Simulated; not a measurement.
**Molecular dynamics, with input and output: Bi (part 1 of 2)**

- system: Bi (4 atoms in the cell)
- method: DFT, PBE, all-electron LAPW, scalar-relativistic, no spin polarisation

The structure derives from an entry of the Crystallography Open Database. It belongs to a series of runs on one base structure; here: 20 steps of 3.0 fs from 800 K, LAPW in place of PAW files. Figures and captions count atoms from 1; the log counts them from 0 in places.

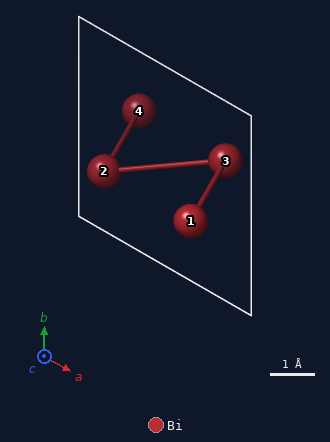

*The input geometry (ball-and-stick view of the reduced cell, along the c axis; atoms are numbered from 1 in the order of the input). An atom can appear more than once, as a periodic image.*

The input:
```yaml
crystal:
  lattice:
    - [4.535, 2.6182834708, 7.876]
    - [-2.2675, 1.3091417354, 3.938]
    - [0.0, -2.6182834708, 3.938]
  atoms:
    - { symbol: Bi, position: [0.117, 0.234, 0.234] }
    - { symbol: Bi, position: [0.617, 0.234, 0.234] }
    - { symbol: Bi, position: [0.383, 0.766, 0.766] }
    - { symbol: Bi, position: [0.883, 0.766, 0.766] }
kpoints:
  mp_grid: { grid: [3, 5, 5] }
scf:
  occupations: { method: fermi_dirac, width: 0.08 }
hamiltonian:
  xc: pbe
  pseudopotentials: { kind: all_electron, lapw: { basis_error: 0.001 } }
output:
  forces: true
  stress: true
md:
  timestep: 3.0
  n_steps: 20
  ensemble: nve
  temperature: 800
  initial_velocities: maxwell_boltzmann
  seed: 102007
```

Run on 2 threads of Arm Neoverse V1, 24 GiB of memory available, shared host.

Launched with:
```bash
dft run input.yaml --threads 2 --pin off --max-ram 4096MiB --backend cpu --events-out ev --progress --plain --runs-dir out
```

What the program printed:
```
Warning: md: disabling space-group detection — thermal motion breaks the input geometry's symmetry, so no spatial operation reduces the k-mesh or symmetrises the density; time reversal is kept, so that k and −k are solved as one point where they differ and the mesh holds both, and exact exchange and, on two spinor components, a DFT+U term hold to it where the run has them: on two components no moment then forms, and a state that bears one, which a typed moment (crystal.atoms[].spin; refused beside efield: under a hybrid functional) reaches, can lie lower, under hf by electronvolts; crystal.symmetry.detect: false (a key that needs symmetry detection or time reversal refuses this as the deck is read) with time_reversal: false beside it drops time reversal too
LAPW: plane waves up to 7.790 Å⁻¹, error target 1.0e-3 eV per atom; small_component_spin mean_spin; Bi in spheres of 1.486 Å, 37 of its electrons in bands, Dirac shells [] (how accurate: hamiltonian.pseudopotentials.lapw.basis_error, Limitations)
Engine: dft, aarch64-unknown-linux-gnu
Pseudopotentials: kind: all_electron
Pseudopotential: Bi, LAPW, valence charge 37, lapw/all_electron/scalar/gaussian/Bi, Koelling and Harmon's equation, gaussian nucleus
Functional definition: PBE
  parameter kappa = 0.804
  parameter beta = 0.06672455060314922
  exchange = pbe_x(kappa = kappa, mu = beta*pi^2/3)
  correlation = pbe_c(beta = beta)
Crystal: 4 atoms, lattice volume = 140.278 Å³
Basis set: ecut = 231.1905279509775 eV, 1113 PW (Γ), FFT grids on a1−a2−a3, a2−a3, a3, exchange–correlation at level 2
Bands: 89, of which v1, the nominal top of the filled ones, is band 74 counted from 1 (73 counted from 0)
Symmetry: 1 space group operations
k-points: 38 of 75 (time reversal used)
Non-local potential: Bi, projectors of the file, none
Initial density: superposition of atomic densities (chi_scale 0.1, normalization cell)
Initial wavefunctions: plane waves of lowest kinetic energy (no species holds an atomic orbital)
Functional: x = pbe(κ = 0.804, μ = 0.2195149727645171), c = pbe(β = 0.06672455060314922)
iter 1 solved again at ethr=7.42e-5 eV; its pass at ethr=1.00e-1 eV (dr2=1.10e-1 eV) is discarded
SCF iter   1: F=—  HF=-2342823.877655 eV  |F-HF|=—  |Δ(HF+E_count)|=         —  Δρ=9.16e-3  dr2=1.11e-1  ethr=7.42e-5  ⟨swp⟩=3.0  Hψ=21065  notcnv=0
preconditioner: auto → LDOS  [metal: Δε(μ)=0.141 eV  Ē_g=22.737 eV  σ=0.080 eV  W_gap=0.40  n_scr=42 (ndim 8)  ℏωp=24.3 eV  f_vac=0.162  D(μ)=0.92/eV (n_scr^D=2)  β→1.0]
iter 2 solved again at ethr=2.29e-6 eV; its pass at ethr=7.42e-5 eV (dr2=3.39e-3 eV) is discarded
SCF iter   2: F=—  HF=-2342823.886300 eV  |F-HF|=—  |Δ(HF+E_count)|=   8.64e-3  Δρ=1.23e-3  dr2=3.40e-3  ethr=2.29e-6  ⟨swp⟩=2.0  Hψ=16843  notcnv=0
SCF iter   3: F=—  HF=-2342823.882449 eV  |F-HF|=—  |Δ(HF+E_count)|=   3.85e-3  Δρ=5.86e-4  dr2=9.88e-4  ethr=2.29e-6  ⟨swp⟩=3.0  Hψ=10260  notcnv=0
SCF iter   4: F=—  HF=-2342823.878373 eV  |F-HF|=—  |Δ(HF+E_count)|=   4.08e-3  Δρ=2.19e-4  dr2=1.40e-4  ethr=6.67e-7  ⟨swp⟩=2.0  Hψ=9940  notcnv=0
SCF iter   5: F=—  HF=-2342823.877820 eV  |F-HF|=—  |Δ(HF+E_count)|=   5.54e-4  Δρ=6.58e-5  dr2=1.34e-5  ethr=9.47e-8  ⟨swp⟩=2.2  Hψ=9949  notcnv=0
SCF iter   6: F=—  HF=-2342823.877788 eV  |F-HF|=—  |Δ(HF+E_count)|=   3.22e-5  Δρ=7.44e-6  dr2=1.13e-7  ethr=9.09e-9  ⟨swp⟩=3.0  Hψ=10085  notcnv=0
SCF iter   7: F=—  HF=-2342823.877787 eV  |F-HF|=—  |Δ(HF+E_count)|=   5.53e-7  Δρ=3.55e-6  dr2=3.16e-8  ethr=7.61e-11  ⟨swp⟩=3.0  Hψ=10304  notcnv=0
SCF iter   8: F=-2342823.877787 eV  HF=-2342823.877787 eV  |F-HF|=1.86e-9  |Δ(HF+E_count)|=   7.45e-9  Δρ=6.12e-7  dr2=4.05e-10  ethr=2.13e-11  ⟨swp⟩=3.0  Hψ=10215  notcnv=0
SCF 1 converged in 8 iterations: F = -2342823.877787 eV  dr2 = 4.05e-10
md step     0: t =     0.00 fs  T =   800.0 K  F+E_penalty+E_count = -2342823.87778715 eV  E_kin = 0.310224 eV  conserved = -2342823.56756315 eV  P_inst = 2.5015 GPa  (8 SCF iters)
Initial density: handed on by an earlier stage of this run
Initial wavefunctions: those handed on with the density
iter 1 solved again at ethr=7.46e-8 eV; its pass at ethr=1.00e-1 eV (dr2=1.10e-4 eV) is discarded
SCF iter   1: F=—  HF=-2342823.877107 eV  |F-HF|=—  |Δ(HF+E_count)|=         —  Δρ=2.62e-4  dr2=1.86e-4  ethr=7.46e-8  ⟨swp⟩=5.0  Hψ=18935  notcnv=0
preconditioner: auto → LDOS  [metal: Δε(μ)=0.131 eV  Ē_g=22.824 eV  σ=0.080 eV  W_gap=0.37  n_scr=42 (ndim 8)  ℏωp=24.3 eV  f_vac=0.180  D(μ)=0.90/eV (n_scr^D=2)  β→1.0]
SCF iter   2: F=—  HF=-2342823.877110 eV  |F-HF|=—  |Δ(HF+E_count)|=   3.10e-6  Δρ=1.35e-4  dr2=1.12e-4  ethr=7.46e-8  ⟨swp⟩=3.0  Hψ=10184  notcnv=0
iter 3 solved again at ethr=6.47e-9 eV; its pass at ethr=7.46e-8 eV (dr2=9.57e-6 eV) is discarded
SCF iter   3: F=—  HF=-2342823.877078 eV  |F-HF|=—  |Δ(HF+E_count)|=   3.22e-5  Δρ=3.85e-5  dr2=9.55e-6  ethr=6.47e-9  ⟨swp⟩=2.0  Hψ=16840  notcnv=0
SCF iter   4: F=—  HF=-2342823.877075 eV  |F-HF|=—  |Δ(HF+E_count)|=   2.79e-6  Δρ=7.79e-6  dr2=1.87e-7  ethr=6.45e-9  ⟨swp⟩=2.0  Hψ=9940  notcnv=0
SCF iter   5: F=—  HF=-2342823.877075 eV  |F-HF|=—  |Δ(HF+E_count)|=   1.91e-8  Δρ=2.98e-6  dr2=3.25e-8  ethr=1.27e-10  ⟨swp⟩=2.1  Hψ=9944  notcnv=0
SCF iter   6: F=-2342823.877075 eV  HF=-2342823.877075 eV  |F-HF|=0.00e0  |Δ(HF+E_count)|=   4.66e-9  Δρ=6.55e-7  dr2=4.36e-10  ethr=2.20e-11  ⟨swp⟩=2.0  Hψ=9940  notcnv=0
SCF 2 converged in 6 iterations: F = -2342823.877075 eV  dr2 = 4.36e-10
md step     1: t =     3.00 fs  T =   798.2 K  F+E_penalty+E_count = -2342823.87707515 eV  E_kin = 0.309510 eV  conserved = -2342823.56756551 eV  P_inst = 2.5035 GPa  (6 SCF iters)
[... from here on the SCF iterations and repeated set-up lines of each step are left out, up to the last step ...]
SCF 3 converged in 6 iterations: F = -2342823.875062 eV  dr2 = 4.36e-10
md step     2: t =     6.00 fs  T =   793.0 K  F+E_penalty+E_count = -2342823.87506176 eV  E_kin = 0.307495 eV  conserved = -2342823.56756711 eV  P_inst = 2.5088 GPa  (6 SCF iters)
SCF 4 converged in 6 iterations: F = -2342823.871736 eV  dr2 = 4.49e-10
md step     3: t =     9.00 fs  T =   784.4 K  F+E_penalty+E_count = -2342823.87173563 eV  E_kin = 0.304168 eV  conserved = -2342823.56756775 eV  P_inst = 2.5175 GPa  (6 SCF iters)
SCF 5 converged in 6 iterations: F = -2342823.867101 eV  dr2 = 4.61e-10
md step     4: t =    12.00 fs  T =   772.4 K  F+E_penalty+E_count = -2342823.86710117 eV  E_kin = 0.299534 eV  conserved = -2342823.56756730 eV  P_inst = 2.5294 GPa  (6 SCF iters)
SCF 6 converged in 2 iterations: F = -2342823.861180 eV  dr2 = 4.61e-10
md step     5: t =    15.00 fs  T =   757.2 K  F+E_penalty+E_count = -2342823.86118043 eV  E_kin = 0.293615 eV  conserved = -2342823.56756557 eV  P_inst = 2.5444 GPa  (2 SCF iters)
SCF 7 converged in 2 iterations: F = -2342823.854015 eV  dr2 = 2.42e-9
md step     6: t =    18.00 fs  T =   738.7 K  F+E_penalty+E_count = -2342823.85401495 eV  E_kin = 0.286453 eV  conserved = -2342823.56756239 eV  P_inst = 2.5623 GPa  (2 SCF iters)
SCF 8 converged in 7 iterations: F = -2342823.853975 eV  dr2 = 6.87e-10
SCF 9 converged in 6 iterations: F = -2342823.845629 eV  dr2 = 3.63e-10
md step     7: t =    21.00 fs  T =   717.2 K  F+E_penalty+E_count = -2342823.84562897 eV  E_kin = 0.278111 eV  conserved = -2342823.56755788 eV  P_inst = 2.5827 GPa  (6 SCF iters)
SCF 10 converged in 6 iterations: F = -2342823.836186 eV  dr2 = 3.62e-10
md step     8: t =    24.00 fs  T =   692.9 K  F+E_penalty+E_count = -2342823.83618594 eV  E_kin = 0.268674 eV  conserved = -2342823.56755192 eV  P_inst = 2.6055 GPa  (6 SCF iters)
SCF 11 converged in 6 iterations: F = -2342823.825753 eV  dr2 = 3.54e-10
md step     9: t =    27.00 fs  T =   666.0 K  F+E_penalty+E_count = -2342823.82575342 eV  E_kin = 0.258249 eV  conserved = -2342823.56754446 eV  P_inst = 2.6303 GPa  (6 SCF iters)
SCF 12 converged in 6 iterations: F = -2342823.814462 eV  dr2 = 3.41e-10
md step    10: t =    30.00 fs  T =   636.9 K  F+E_penalty+E_count = -2342823.81446198 eV  E_kin = 0.246967 eV  conserved = -2342823.56753553 eV  P_inst = 2.6564 GPa  (6 SCF iters)
SCF 13 converged in 2 iterations: F = -2342823.802464 eV  dr2 = 1.92e-9
md step    11: t =    33.00 fs  T =   606.0 K  F+E_penalty+E_count = -2342823.80246423 eV  E_kin = 0.234979 eV  conserved = -2342823.56752522 eV  P_inst = 2.6836 GPa  (2 SCF iters)
SCF 14 converged in 3 iterations: F = -2342823.789933 eV  dr2 = 1.24e-10
md step    12: t =    36.00 fs  T =   573.7 K  F+E_penalty+E_count = -2342823.78993301 eV  E_kin = 0.222460 eV  conserved = -2342823.56751367 eV  P_inst = 2.7112 GPa  (3 SCF iters)
SCF 15 converged in 2 iterations: F = -2342823.777059 eV  dr2 = 1.02e-9
md step    13: t =    39.00 fs  T =   540.5 K  F+E_penalty+E_count = -2342823.77705867 eV  E_kin = 0.209598 eV  conserved = -2342823.56750113 eV  P_inst = 2.7386 GPa  (2 SCF iters)
SCF 16 converged in 3 iterations: F = -2342823.764046 eV  dr2 = 5.80e-11
md step    14: t =    42.00 fs  T =   507.0 K  F+E_penalty+E_count = -2342823.76404556 eV  E_kin = 0.196598 eV  conserved = -2342823.56748794 eV  P_inst = 2.7653 GPa  (3 SCF iters)
SCF 17 converged in 7 iterations: F = -2342823.763954 eV  dr2 = 7.00e-10
SCF 18 converged in 6 iterations: F = -2342823.751015 eV  dr2 = 2.18e-10
md step    15: t =    45.00 fs  T =   473.7 K  F+E_penalty+E_count = -2342823.75101507 eV  E_kin = 0.183673 eV  conserved = -2342823.56747445 eV  P_inst = 2.7907 GPa  (6 SCF iters)
SCF 19 converged in 6 iterations: F = -2342823.738369 eV  dr2 = 2.04e-10
md step    16: t =    48.00 fs  T =   441.1 K  F+E_penalty+E_count = -2342823.73836936 eV  E_kin = 0.171040 eV  conserved = -2342823.56746101 eV  P_inst = 2.8139 GPa  (6 SCF iters)
SCF 20 converged in 6 iterations: F = -2342823.726233 eV  dr2 = 1.92e-10
md step    17: t =    51.00 fs  T =   409.8 K  F+E_penalty+E_count = -2342823.72623287 eV  E_kin = 0.158917 eV  conserved = -2342823.56744800 eV  P_inst = 2.8346 GPa  (6 SCF iters)
SCF 21 converged in 6 iterations: F = -2342823.714814 eV  dr2 = 1.87e-10
md step    18: t =    54.00 fs  T =   380.4 K  F+E_penalty+E_count = -2342823.71481385 eV  E_kin = 0.147510 eV  conserved = -2342823.56743583 eV  P_inst = 2.8519 GPa  (6 SCF iters)
SCF 22 converged in 6 iterations: F = -2342823.704306 eV  dr2 = 2.02e-10
md step    19: t =    57.00 fs  T =   353.3 K  F+E_penalty+E_count = -2342823.70430620 eV  E_kin = 0.137013 eV  conserved = -2342823.56742491 eV  P_inst = 2.8655 GPa  (6 SCF iters)
iter 1 solved again at ethr=4.76e-8 eV; its pass at ethr=1.00e-1 eV (dr2=7.04e-5 eV) is discarded
SCF iter   1: F=—  HF=-2342823.694888 eV  |F-HF|=—  |Δ(HF+E_count)|=         —  Δρ=1.72e-4  dr2=6.06e-5  ethr=4.76e-8  ⟨swp⟩=4.8  Hψ=18831  notcnv=0
preconditioner: auto → LDOS  [metal: Δε(μ)=0.134 eV  Ē_g=22.841 eV  σ=0.080 eV  W_gap=0.37  n_scr=42 (ndim 8)  ℏωp=24.3 eV  f_vac=0.180  D(μ)=0.90/eV (n_scr^D=2)  β→1.0]
SCF iter   2: F=—  HF=-2342823.694889 eV  |F-HF|=—  |Δ(HF+E_count)|=   1.42e-6  Δρ=6.45e-5  dr2=2.19e-5  ethr=4.09e-8  ⟨swp⟩=3.0  Hψ=9732  notcnv=0
SCF iter   3: F=—  HF=-2342823.694885 eV  |F-HF|=—  |Δ(HF+E_count)|=   4.36e-6  Δρ=3.16e-5  dr2=6.28e-6  ethr=1.48e-8  ⟨swp⟩=3.0  Hψ=9783  notcnv=0
iter 4 solved again at ethr=3.17e-10 eV; its pass at ethr=4.24e-9 eV (dr2=4.70e-7 eV) is discarded
SCF iter   4: F=—  HF=-2342823.694883 eV  |F-HF|=—  |Δ(HF+E_count)|=   1.70e-6  Δρ=9.69e-6  dr2=4.71e-7  ethr=3.17e-10  ⟨swp⟩=2.0  Hψ=16384  notcnv=0
SCF iter   5: F=—  HF=-2342823.694883 eV  |F-HF|=—  |Δ(HF+E_count)|=   1.35e-7  Δρ=2.35e-6  dr2=3.21e-8  ethr=3.17e-10  ⟨swp⟩=2.0  Hψ=9484  notcnv=0
SCF iter   6: F=-2342823.694883 eV  HF=-2342823.694883 eV  |F-HF|=9.31e-10  |Δ(HF+E_count)|=   7.45e-9  Δρ=4.28e-7  dr2=2.83e-10  ethr=2.17e-11  ⟨swp⟩=2.0  Hψ=9484  notcnv=0
SCF 23 converged in 6 iterations: F = -2342823.694883 eV  dr2 = 2.83e-10
md step    20: t =    60.00 fs  T =   329.1 K  F+E_penalty+E_count = -2342823.69488326 eV  E_kin = 0.127600 eV  conserved = -2342823.56741562 eV  P_inst = 2.8748 GPa  (6 SCF iters)
```

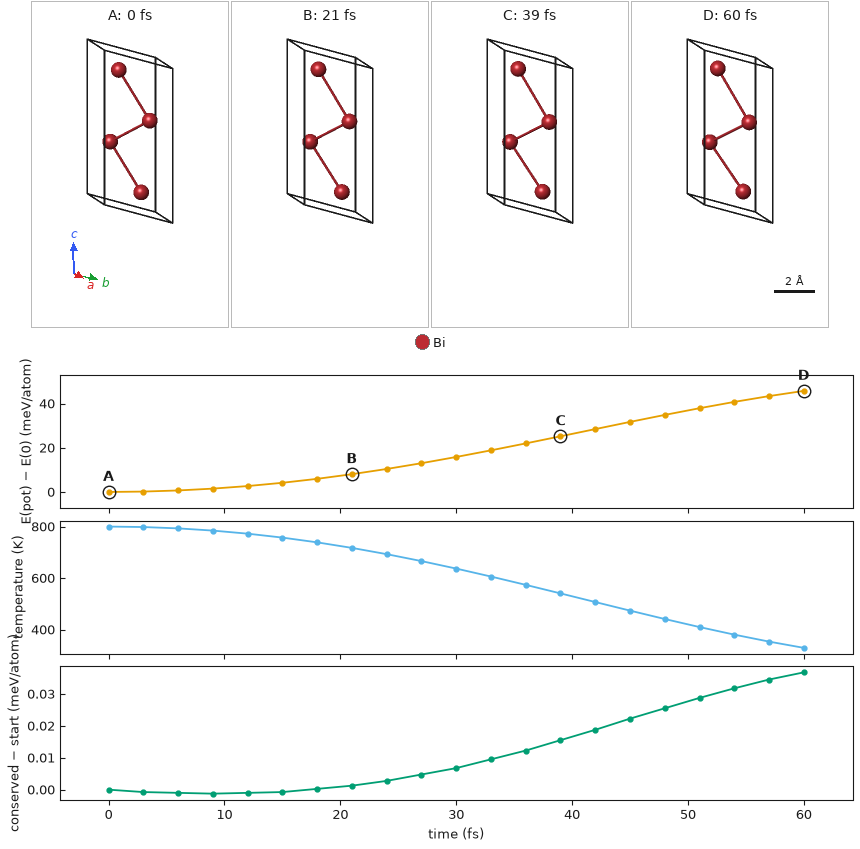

*Frames of the molecular dynamics (ball-and-stick, reduced simulation cell, seen slightly off an axis) above the curves, on which the letters mark them.*

The trajectory kept here has 21 frames over 60 fs. The temperature starts at 800 K, ranges from 329 to 800 K and averages 477 K over the second half. The potential energy ends 45.7 meV/atom above its first value. The conserved quantity stays within 0.038 meV/atom. With the common drift removed, the root-mean-square displacement is 0.14 Å.

```
NSCF: frozen V_eff on 38 k-points
the band table was solved once a step of the walk had ended and its energy, with any forces and stress, was formed, with the checks that follow a solve (20944 applications of the Hamiltonian). They found nothing against the state; the energy, forces and stress were not computed again (output.eigenvalues in the input reference)
SCF converged after 6 iterations
Free energy (F): -2342823.694883 eV
Harris-Foulkes:  -2342823.694883 eV  (|F-HF|=9.31e-10)
Internal energy: -2342823.674607 eV  (E = F + TS)
E sigma→0 (E₀):  -2342823.684745 eV
Entropy (-TS):   -0.020276 eV (-5.069 meV/atom)
Fermi energy:    13.502590 eV
--- Per-component energies (eV) ---
  E_band       = -10749.251813
  E_kinetic    = 2712143.435639
  E_xc         = -43223.186437
  E_electrostatic = -5011743.923809  (all electrons and nuclei)
  E_smearing   = -0.020276  (= −TS)
  E_closure    = 0.000000  (closes the sum)
  E_atoms      = -2342808.427609  (free atoms, spherical and without spin; not in F)
  Σ components = -2342823.694883   (vs F -2342823.694883, Δ=0.00e0)
  Basis errors (estimates in eV, not in F): energy 4.7e-4 per atom: plane waves 4.2e-4 (2.4e-4 summed), levels above the bands 1.5e-47, relativity 1.5e-7, radial functions 5.4e-5, core shells 7.4e-7; eigenvalues (radial functions only) 1.3e-7; not estimated: angular momenta, meshes, grids; target (lapw.basis_error) 1.0e-3; muffin-tin radii Bi 1.391 Å
--- Forces (eV/Å), atoms counted from 1 ---
  atom   1  Bi     0.13824171     0.34906154     0.00910585
  atom   2  Bi    -0.32302036     0.80324602     0.72962468
  atom   3  Bi    -0.24042720    -1.17302681    -0.76121501
  atom   4  Bi     0.42520571     0.02071923     0.02248434
  max |Σ_I F_I| component: 1.44e-7 eV/Å
--- Stress (GPa, compression-positive) ---
        1.092952       0.345699      -1.102012
        0.345699       4.732515       2.661233
       -1.102012       2.661233       2.410366
  P = ⅓ Tr σ = 2.7453 GPa (27.453 kbar)
--- Band table (eV; the first three rows and the last of 38) ---
  k-point 0: bands = ["-139.6766", "-139.6655", "-139.6446", "-139.6356", "-134.7970", "-134.7970", "-134.7938", "-134.7930", "-134.7912", "-134.7903", "-134.7902", "-134.7895", "-134.7890", "-134.7883", "-134.7874", "-134.7862", "-134.7846", "-134.7843", "-134.7703", "-134.7703", "-134.7666", "-134.7663", "-134.7663", "-134.7662", "-134.7642", "-134.7631", "-134.7627", "-134.7626", "-134.7623", "-134.7605", "-134.7602", "-134.7595", "-77.9376", "-77.9327", "-77.9308", "-77.9255", "-77.9195", "-77.9151", "-77.9018", "-77.9007", "-77.8940", "-77.8918", "-77.8905", "-77.8820", "-9.6331", "-9.5184", "-9.4560", "-9.4182", "-9.4119", "-9.3726", "-9.3574", "-9.3391", "-9.3022", "-9.2886", "-9.2764", "-9.2520", "-9.2161", "-9.2012", "-9.1925", "-9.1735", "-9.1710", "-9.1383", "-9.0822", "-9.0200", "0.2564", "2.1954", "2.9557", "6.0297", "11.7284", "11.9520", "12.1929", "12.2761", "12.4639", "12.9714", "13.2817", "13.9371", "14.6481", "15.8898", "16.0304", "16.8167", "18.9305", "19.1686", "19.4537", "19.5172", "19.8053", "20.9101", "21.2356", "21.3616", "21.9000"]
  k-point 1: bands = ["-139.6766", "-139.6655", "-139.6446", "-139.6356", "-134.7970", "-134.7970", "-134.7938", "-134.7930", "-134.7912", "-134.7903", "-134.7902", "-134.7895", "-134.7890", "-134.7883", "-134.7874", "-134.7862", "-134.7846", "-134.7843", "-134.7703", "-134.7703", "-134.7666", "-134.7663", "-134.7663", "-134.7662", "-134.7642", "-134.7631", "-134.7627", "-134.7626", "-134.7623", "-134.7605", "-134.7602", "-134.7595", "-77.9376", "-77.9328", "-77.9308", "-77.9255", "-77.9195", "-77.9151", "-77.9018", "-77.9007", "-77.8940", "-77.8918", "-77.8905", "-77.8820", "-9.6177", "-9.5077", "-9.4624", "-9.4031", "-9.3942", "-9.3610", "-9.3440", "-9.3302", "-9.3078", "-9.2913", "-9.2790", "-9.2556", "-9.2106", "-9.2066", "-9.2054", "-9.1938", "-9.1891", "-9.1135", "-9.0970", "-9.0497", "0.6328", "2.0447", "3.4565", "5.1858", "10.2146", "11.1568", "11.5398", "11.8715", "12.3039", "12.4639", "14.9480", "15.1897", "15.4497", "15.6798", "15.9583", "16.8494", "18.4706", "18.8251", "19.1536", "19.8014", "21.5080", "21.9885", "22.3767", "22.6109", "22.7117"]
```

Cost: the run behind this (4 atoms in its input) took 32 min on 2 threads of Arm Neoverse V1. The machine was shared, and the program was a development build.
